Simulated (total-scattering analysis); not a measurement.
# G(r) of liquid (K₀.₅₉,Li₀.₄₁)I

1000 atoms of liquid (K₀.₅₉,Li₀.₄₁)I at 1000 K were simulated by classical molecular dynamics, Lennard-Jones and Coulomb ion parameters for SPC/E (Joung and Cheatham, J. Phys. Chem. B 112, 9020 (2008)), full charges. The density is 2.30 g/cm³. All curves are averages over 8.4 ps. How it was made: 1000 atoms placed at random at 2.62 g/cm³, melted at 1800 K for 8 ps, cooled at 100 K/ps. Whether it lies above its melting point isn't tested.

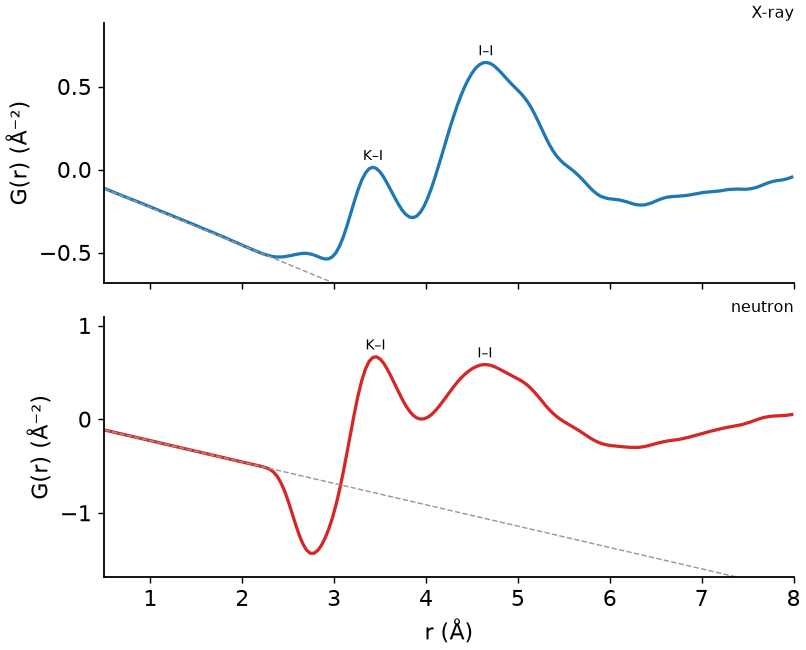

In the X-ray curve the peak at 3.42 Å comes mainly from K–I pairs and that at 4.65 Å from I–I pairs. In the neutron curve the peak at 3.45 Å comes mainly from K–I pairs and that at 4.64 Å from I–I pairs. Li–I has 3 % of the weight for X-rays at Q = 0 and −19 % for neutrons. The Li–I bonds show as a dip at 2.76 Å in the neutron curve, because Li scatters neutrons with a negative length. The dashed line is −4πρ₀r, with 0.0181 atoms per Å³; G(r) runs along it at small r, where there are no pairs. The curves include the broadening of a measurement up to Q = 20 Å⁻¹ with a Lorch window.

The run (LAMMPS, dynamics of 29145 steps in all, K59Li41I100, 1000 atoms) took 1.8 min on 1 thread of Arm Neoverse V1, shared host.
